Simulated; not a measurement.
W: single-point calculation

System: W (18 atoms in the cell).
Method: DFT PBEsol, scalar-relativistic, plane waves, PAW, no spin polarisation.

The structure derives from an entry of the Crystallography Open Database. It belongs to a series of runs on one base structure; here: bulk in the cell of the (4 1 1) plane. Figures and captions count atoms from 1; the log counts them from 0 in places.

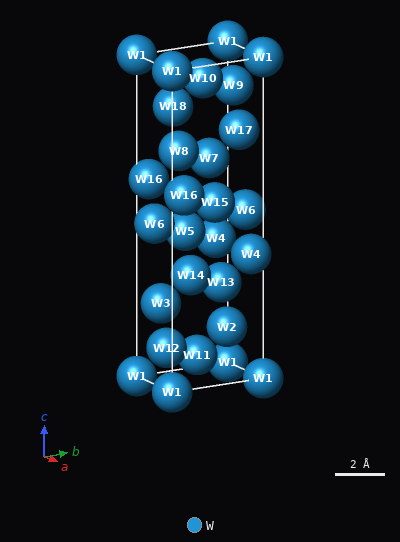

Figure 1. The input geometry (spheres-only view of the cell of the calculation, seen slightly off an axis; atoms are numbered from 1 in the order of the input). An atom can appear more than once, as a periodic image.

Key numbers:

| quantity | value |
| --- | --- |
| outcome | converged |
| space group (tolerance 0.01 Å) | Im-3m (229) |
| electrons treated | 252 |
| free energy | −184618.2004 eV |
| Fermi energy | 22.745 eV |
| gap on the k-point mesh | none (metallic) |
| pressure | −0.03 GPa |
| largest force (length of the vector) | under 0.001 eV/Å |
| hardware | 4 threads of Intel Xeon (Granite Rapids), 32 GiB of memory available, shared host |
| wall time | 19 s (CPU time 75 s) |
| peak memory | 2.7 GiB |

Spin–orbit coupling is left out, which matters for W.

The input:
```yaml
crystal:
  lattice:
    - [4.4609210304, 0.0, 0.0]
    - [-2.2304605152, 4.7315212664, 0.0]
    - [0.0, 0.0, 13.3827630911]
  atoms:
    - { symbol: W, position: [0.0, 0.0, 0.0] }
    - { symbol: W, position: [0.8333333333, 0.6666666667, 0.1666666667] }
    - { symbol: W, position: [0.1111111111, 0.2222222222, 0.2222222222] }
    - { symbol: W, position: [0.9444444444, 0.8888888889, 0.3888888889] }
    - { symbol: W, position: [0.2222222222, 0.4444444444, 0.4444444444] }
    - { symbol: W, position: [0.5, 0.0, 0.5] }
    - { symbol: W, position: [0.3333333333, 0.6666666667, 0.6666666667] }
    - { symbol: W, position: [0.6111111111, 0.2222222222, 0.7222222222] }
    - { symbol: W, position: [0.4444444444, 0.8888888889, 0.8888888889] }
    - { symbol: W, position: [0.7222222222, 0.4444444444, 0.9444444444] }
    - { symbol: W, position: [0.2777777778, 0.5555555556, 0.0555555556] }
    - { symbol: W, position: [0.5555555556, 0.1111111111, 0.1111111111] }
    - { symbol: W, position: [0.3888888889, 0.7777777778, 0.2777777778] }
    - { symbol: W, position: [0.6666666667, 0.3333333333, 0.3333333333] }
    - { symbol: W, position: [0.7777777778, 0.5555555556, 0.5555555556] }
    - { symbol: W, position: [0.0555555556, 0.1111111111, 0.6111111111] }
    - { symbol: W, position: [0.8888888889, 0.7777777778, 0.7777777778] }
    - { symbol: W, position: [0.1666666667, 0.3333333333, 0.8333333333] }
basis:
  ecutwfc: 420
kpoints:
  mp_grid: { grid: [8, 8, 4] }
hamiltonian:
  xc: pbesol
scf:
  occupations: { method: gaussian, width: 0.1 }
output:
  forces: true
  stress: true
  eigenvalues: true
```

Launched with:
```bash
dft run input.yaml --threads 4 --pin off --max-ram 11264MiB --backend cpu --events-out ev --progress --plain --runs-dir out
```

Output:
```
Engine: dft, x86_64-unknown-linux-gnu
Pseudopotentials: kind: paw
Pseudopotential: W, paw, valence charge 14, recommended cutoff 420 eV (normal), W.paw
Functional definition: PBEsol
  exchange = pbesol_x
  correlation = pbesol_c
Crystal: 18 atoms, lattice volume = 282.469 Å³
Basis set: ecut = 420 eV, 5577 PW (Γ), exchange–correlation on 60×72×180 points (8 copies of the dense FFT grid, shifted against one another)
Bands: 152, of which v1, the nominal top of the filled ones, is band 126 counted from 1 (125 counted from 0)
Symmetry: 72 space group operations
Space group: Im-3m (ITA 229), of the structure as read, at distance tolerance 6.6e-5 Å
k-points: 78 of 256
Non-local potential: W, projectors of the file, l = 0: 3, l = 1: 2, l = 2: 2, l = 3: 1
PAW form: soft (Blöchl's): semilocal exchange-correlation on the pseudo side does not see the compensation charge
PAW frozen core: W, regenerated for the run's functional, and the local potential with it (the file was generated under x = pbe(κ = 0.804, μ = 0.2195149727645171), c = pbe(β = 0.06672455060314922))
PAW one-centre angular grid: W, 590 points (default); XC on 64 Gauss nodes
Initial density: superposition of atomic densities (neutral atoms: chi_scale 0, normalization atom), corrected by the library's trained network
Initial wavefunctions: pseudopotential atomic-orbital guess
Functional: x = pbesol(κ = 0.804, μ = 0.12345679012345678), c = pbesol(β = 0.046)
SCF iter   1: F=—  HF=-184618.200096 eV  |F-HF|=—  |Δ(HF+E_count)|=         —  Δρ=1.97e-3  dr2=2.17e-3  ethr=1.77e-3  ⟨swp⟩=4.6  Hψ=43439  notcnv=0  defer=2
preconditioner: auto → Kerker (q_TF=auto, 2.677 Å⁻¹)  [metal: Δε(μ)=0.004 eV  Ē_g=5.245 eV  σ=0.100 eV  W_gap=0.02  n_scr=86 (ndim 8)  ℏωp=23.0 eV  f_vac=0.000  D(μ)=8.27/eV (n_scr^D=54)]
SCF iter   2: F=—  HF=-184618.199342 eV  |F-HF|=—  |Δ(HF+E_count)|=   7.54e-4  Δρ=1.13e-3  dr2=7.68e-4  ethr=8.60e-7  ⟨swp⟩=2.0  Hψ=23430  notcnv=0  defer=2
SCF iter   3: F=—  HF=-184618.200424 eV  |F-HF|=—  |Δ(HF+E_count)|=   1.08e-3  Δρ=9.71e-5  dr2=8.28e-6  ethr=3.05e-7  ⟨swp⟩=2.1  Hψ=18803  notcnv=0  defer=2
SCF iter   4: F=—  HF=-184618.200393 eV  |F-HF|=—  |Δ(HF+E_count)|=   3.15e-5  Δρ=4.05e-5  dr2=1.26e-6  ethr=3.29e-9  ⟨swp⟩=1.0  Hψ=10547  notcnv=0  defer=2
iter 5 did not close the SCF: its close was put off for the readings that it lacked (scf_convergence_deferred on its scf_iter line)
SCF iter   5: F=-184618.200393 eV  HF=-184618.200393 eV  |F-HF|=1.54e-9  |Δ(HF+E_count)|=   3.50e-8  Δρ=2.43e-6  dr2=6.46e-9  ethr=5.01e-10  ⟨swp⟩=2.9  Hψ=21563  notcnv=0  defer=2
SCF iter   6: F=-184618.200393 eV  HF=-184618.200393 eV  |F-HF|=2.62e-10  |Δ(HF+E_count)|=  2.33e-10  Δρ=5.81e-7  dr2=4.35e-10  ethr=2.56e-12  ⟨swp⟩=5.4  Hψ=34736  notcnv=0
SCF 1 converged in 6 iterations: F = -184618.200393 eV  dr2 = 4.35e-10
  greatest PAW one-centre occupation: 1.000 electrons in one spin orbital (limit 2), on the W atom at site 17 (counted from 0), in its partial waves of l = 0
```

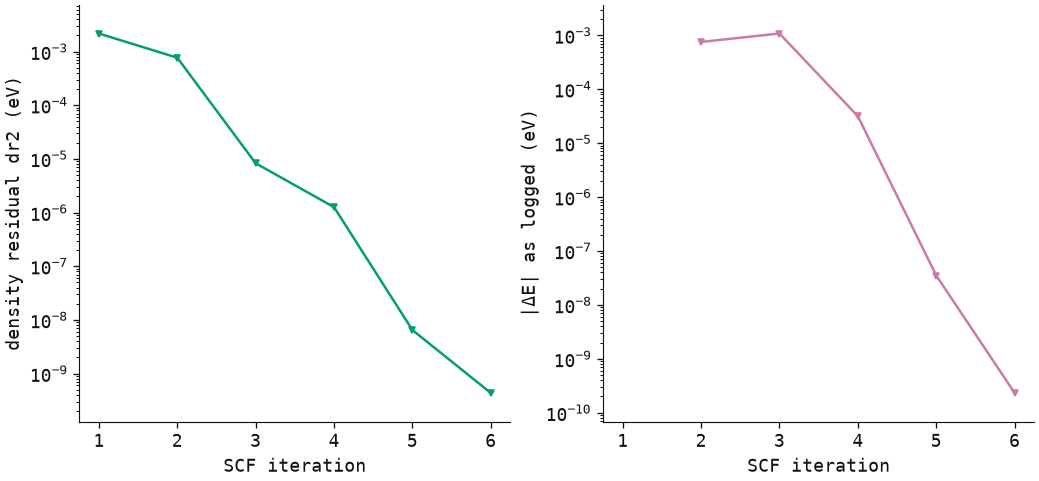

Figure 2. Convergence of the self-consistent field: density residual dr2 and size of the energy change against the SCF iteration. The residual falls at every step.

```
SCF converged after 6 iterations
Free energy (F): -184618.200393 eV
Harris-Foulkes:  -184618.200393 eV  (|F-HF|=2.62e-10)
Internal energy: -184618.158955 eV  (E = F + TS)
E sigma→0 (E₀):  -184618.179674 eV
Entropy (-TS):   -0.041437 eV (-2.302 meV/atom)
Fermi energy:    22.744707 eV
--- Per-component energies (eV) ---
  E_band       = -1441.517226
  E_kinetic    = 8113.130234
  E_local      = -10693.564991  (includes V_loc(G=0)·N_el)
  E_nonlocal   = 54.188030
  E_hartree    = 3836.853741
  E_xc         = -4777.802856
  E_vxc        = -4300.351623  (∫ρ·V_xc dr)
  E_paw        = -151849.344788  (= ΣΔE_a)
  E_vpaw       = -2288.623337  (= ΣTr[D̂ρ^β])
  E_aug_tail   = -0.001047  (compensation charges beyond the density's cutoff)
  E_ewald      = -29305.609538
  E_core_change = 3.992259  (= ΣΔE_core)
  E_smearing   = -0.041437  (= −TS)
  E_closure    = 0.000000  (closes the sum)
  Σ components = -184618.200393   (vs F -184618.200393, Δ=0.00e0)
--- Forces (eV/Å), atoms counted from 1 ---
  atom   1  W     -0.00000000     0.00000000    -0.00000000
  atom   2  W     -0.00000000    -0.00000000     0.00000000
  atom   3  W     -0.00000000     0.00000000     0.00000000
  atom   4  W     -0.00000000     0.00000000    -0.00000000
  atom   5  W      0.00000000    -0.00000000     0.00000000
  atom   6  W     -0.00000000    -0.00000000    -0.00000000
  atom   7  W     -0.00000000    -0.00000000     0.00000000
  atom   8  W      0.00000000    -0.00000000     0.00000000
  atom   9  W      0.00000000     0.00000000     0.00000000
  atom  10  W      0.00000000    -0.00000000     0.00000000
  atom  11  W     -0.00000000     0.00000000    -0.00000000
  atom  12  W      0.00000000     0.00000000     0.00000000
  atom  13  W      0.00000000     0.00000000    -0.00000000
  atom  14  W      0.00000000    -0.00000000    -0.00000000
  atom  15  W     -0.00000000     0.00000000    -0.00000000
  atom  16  W      0.00000000    -0.00000000     0.00000000
  atom  17  W      0.00000000    -0.00000000     0.00000000
  atom  18  W     -0.00000000     0.00000000    -0.00000000
  max |Σ_I F_I| component: 6.73e-25 eV/Å
--- Stress (GPa, compression-positive) ---
        0.162931      -0.000000      -0.000000
       -0.000000      -0.177591      -0.099255
       -0.000000      -0.099255      -0.080445
  P = ⅓ Tr σ = -0.0317 GPa (-0.317 kbar)
--- Band table (eV; the first three rows and the last of 78) ---
  k-point 0: bands = ["-51.3637", "-51.3279", "-51.3279", "-51.2485", "-51.2485", "-51.2218", "-51.2213", "-51.2213", "-51.2173", "-51.2173", "-51.2039", "-51.2039", "-51.1826", "-51.1826", "-51.1806", "-51.1806", "-51.1636", "-51.1636", "-16.2785", "-16.1094", "-16.1094", "-16.0808", "-16.0808", "-16.0146", "-16.0146", "-16.0125", "-16.0125", "-15.9406", "-15.9406", "-15.8731", "-15.8731", "-15.8730", "-15.8730", "-15.7881", "-15.7881", "-15.7751", "-15.7751", "-15.7164", "-15.7164", "-15.6816", "-15.6816", "-15.4800", "-15.4800", "-15.4489", "-15.4489", "-15.4096", "-15.4096", "-15.3733", "-15.3405", "-15.3405", "-15.3382", "-15.3382", "-15.2806", "-15.2806", "-15.2719", "-15.2719", "-15.2408", "-15.2408", "-15.1462", "-15.1462", "-15.1087", "-15.1087", "-15.1023", "-15.1023", "-15.0469", "-15.0469", "-15.0045", "-15.0045", "-14.9470", "-14.9390", "-14.9388", "-14.9368", "13.0100", "14.2959", "14.2959", "16.3550", "16.9723", "16.9723", "17.5424", "17.5424", "18.0364", "18.0364", "18.0461", "18.0461", "18.2901", "18.2901", "18.6039", "18.6039", "18.6155", "18.6155", "18.6908", "18.6908", "19.0169", "19.0169", "19.0780", "19.0787", "19.0787", "19.4184", "19.4184", "19.4765", "19.4765", "19.9653", "19.9653", "19.9660", "19.9660", "20.0012", "20.0012", "20.0012", "20.0012", "20.4973", "20.4973", "20.6747", "20.6747", "20.9813", "20.9813", "21.0908", "21.0908", "21.2014", "21.2014", "21.2830", "21.2830", "21.4443", "21.4449", "21.4467", "21.5556", "21.5556", "22.4474", "22.4474", "22.7898", "22.7898", "23.4538", "23.5424", "23.5424", "23.7443", "23.7443", "24.2946", "24.2946", "24.5441", "24.5441", "24.8607", "24.9544", "24.9547", "25.1622", "25.1622", "25.2801", "25.2801", "25.4488", "25.4488", "25.5476", "25.5476", "25.5477", "25.5477"]
  k-point 1: bands = ["-51.3613", "-51.3429", "-51.3100", "-51.2693", "-51.2287", "-51.2218", "-51.2216", "-51.2208", "-51.2189", "-51.2150", "-51.2084", "-51.1987", "-51.1952", "-51.1868", "-51.1746", "-51.1732", "-51.1656", "-51.1640", "-16.2662", "-16.1760", "-16.0901", "-16.0551", "-16.0536", "-16.0421", "-16.0054", "-15.9920", "-15.9552", "-15.9551", "-15.9482", "-15.9329", "-15.9029", "-15.8898", "-15.8654", "-15.8332", "-15.8046", "-15.7856", "-15.7332", "-15.6848", "-15.6638", "-15.6393", "-15.6230", "-15.5858", "-15.4619", "-15.4349", "-15.4324", "-15.4239", "-15.4065", "-15.3802", "-15.3799", "-15.3767", "-15.3752", "-15.3580", "-15.3118", "-15.2611", "-15.2540", "-15.2491", "-15.1947", "-15.1828", "-15.1821", "-15.1371", "-15.1175", "-15.1092", "-15.1088", "-15.1056", "-15.0368", "-15.0363", "-15.0002", "-14.9770", "-14.9587", "-14.9571", "-14.9457", "-14.9429", "13.0961", "13.7572", "14.9334", "16.3247", "16.4344", "17.0451", "17.5292", "17.8555", "17.8597", "18.1281", "18.2630", "18.2926", "18.3178", "18.3480", "18.4211", "18.5117", "18.5515", "18.6354", "18.7223", "18.7610", "18.9096", "19.0674", "19.0753", "19.1131", "19.2174", "19.2811", "19.2889", "19.5618", "19.5824", "19.6518", "19.6723", "19.7176", "19.8555", "19.9069", "20.0045", "20.3079", "20.3148", "20.3788", "20.4779", "20.8428", "20.8562", "20.9117", "20.9384", "20.9775", "21.0235", "21.0724", "21.2205", "21.2992", "21.3139", "21.4170", "21.4299", "21.5097", "21.7743", "22.0124", "22.2402", "22.7160", "23.0001", "23.0022", "23.1022", "23.1717", "23.2870", "23.5243", "23.7649", "24.0438", "24.3118", "24.4151", "24.8350", "24.8972", "24.9127", "24.9856", "25.1199", "25.2383", "25.2413", "25.4614", "25.4801", "25.5246", "25.5829", "25.6868", "25.6892", "25.7162"]
  k-point 2: bands = ["-51.3543", "-51.3543", "-51.2902", "-51.2902", "-51.2217", "-51.2217", "-51.2201", "-51.2201", "-51.2121", "-51.2121", "-51.2107", "-51.2107", "-51.1930", "-51.1930", "-51.1695", "-51.1695", "-51.1670", "-51.1670", "-16.2307", "-16.2307", "-16.0813", "-16.0813", "-16.0090", "-16.0090", "-15.9877", "-15.9877", "-15.9634", "-15.9634", "-15.9405", "-15.9405", "-15.9222", "-15.9222", "-15.8851", "-15.8851", "-15.7854", "-15.7854", "-15.6888", "-15.6888", "-15.6299", "-15.6299", "-15.5275", "-15.5275", "-15.5247", "-15.5247", "-15.4500", "-15.4500", "-15.4248", "-15.4248", "-15.3983", "-15.3983", "-15.3437", "-15.3437", "-15.2749", "-15.2749", "-15.2164", "-15.2164", "-15.1904", "-15.1904", "-15.1751", "-15.1751", "-15.1384", "-15.1384", "-15.0723", "-15.0723", "-15.0206", "-15.0206", "-14.9873", "-14.9873", "-14.9663", "-14.9663", "-14.9561", "-14.9561", "13.3496", "13.3496", "15.6270", "15.6270", "16.6686", "16.6686", "17.7930", "17.7930", "17.9844", "17.9844", "18.3779", "18.3779", "18.4842", "18.4842", "18.4926", "18.4926", "18.5928", "18.5928", "18.7537", "18.7537", "18.9712", "18.9712", "19.0695", "19.0695", "19.1791", "19.1791", "19.2034", "19.2034", "19.5207", "19.5207", "19.7550", "19.7550", "19.9048", "19.9048", "20.1926", "20.1926", "20.4348", "20.4348", "20.5383", "20.5383", "20.7482", "20.7482", "20.9103", "20.9103", "21.0856", "21.0856", "21.3371", "21.3371", "21.3869", "21.3869", "21.6989", "21.6989", "22.0072", "22.0072", "22.8136", "22.8136", "22.8236", "22.8236", "22.8465", "22.8465", "23.3314", "23.3314", "23.6630", "23.6630", "24.5062", "24.5062", "24.8226", "24.8226", "24.9897", "24.9897", "25.0805", "25.0805", "25.5906", "25.5906", "25.6101", "25.6101", "25.6462", "25.6462", "25.7108", "25.7108"]
  k-point 77: bands = ["-51.2874", "-51.2874", "-51.2510", "-51.2510", "-51.2437", "-51.2437", "-51.2316", "-51.2316", "-51.2290", "-51.2290", "-51.2152", "-51.2152", "-51.2113", "-51.2113", "-51.1974", "-51.1974", "-51.1730", "-51.1730", "-16.2059", "-16.2059", "-16.1659", "-16.1659", "-16.0990", "-16.0990", "-16.0478", "-16.0478", "-16.0415", "-16.0415", "-15.9723", "-15.9723", "-15.9380", "-15.9380", "-15.7243", "-15.7243", "-15.6833", "-15.6833", "-15.6610", "-15.6610", "-15.6504", "-15.6504", "-15.4695", "-15.4695", "-15.4480", "-15.4480", "-15.4004", "-15.4004", "-15.3991", "-15.3991", "-15.3730", "-15.3730", "-15.3410", "-15.3410", "-15.3344", "-15.3344", "-15.2761", "-15.2761", "-15.1838", "-15.1838", "-15.1508", "-15.1508", "-15.1295", "-15.1295", "-15.0631", "-15.0631", "-15.0303", "-15.0303", "-15.0276", "-15.0276", "-14.9898", "-14.9898", "-14.9800", "-14.9800", "15.7465", "15.7465", "16.7275", "16.7275", "16.8392", "16.8392", "16.9214", "16.9214", "16.9363", "16.9363", "17.4765", "17.4765", "17.5215", "17.5215", "17.9077", "17.9077", "18.1226", "18.1226", "18.9884", "18.9884", "19.2047", "19.2047", "19.3553", "19.3553", "19.4359", "19.4359", "19.7146", "19.7146", "19.8239", "19.8239", "19.8942", "19.8942", "20.0227", "20.0227", "20.0433", "20.0433", "20.4031", "20.4031", "20.4036", "20.4036", "20.4349", "20.4349", "20.6125", "20.6125", "20.6881", "20.6881", "20.8732", "20.8732", "21.9616", "21.9616", "22.0191", "22.0191", "22.1671", "22.1671", "22.1682", "22.1682", "23.3623", "23.3623", "23.6717", "23.6717", "24.0622", "24.0622", "24.0813", "24.0813", "24.1590", "24.1590", "24.2790", "24.2790", "24.4269", "24.4269", "24.8614", "24.8614", "24.9205", "24.9205", "24.9262", "24.9262", "25.2737", "25.2737", "25.4950", "25.4950"]
```

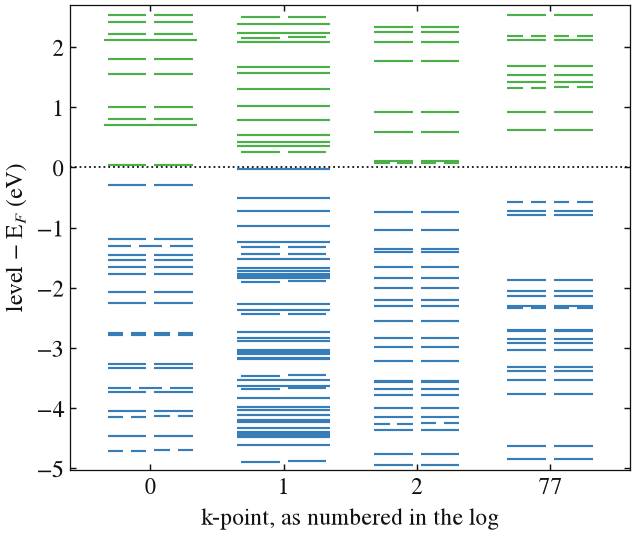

Figure 3. Kohn–Sham levels near the Fermi level (dotted) at the few k-points that the log prints; levels within 0.02 eV of each other stand side by side. The system is metallic on the full mesh.
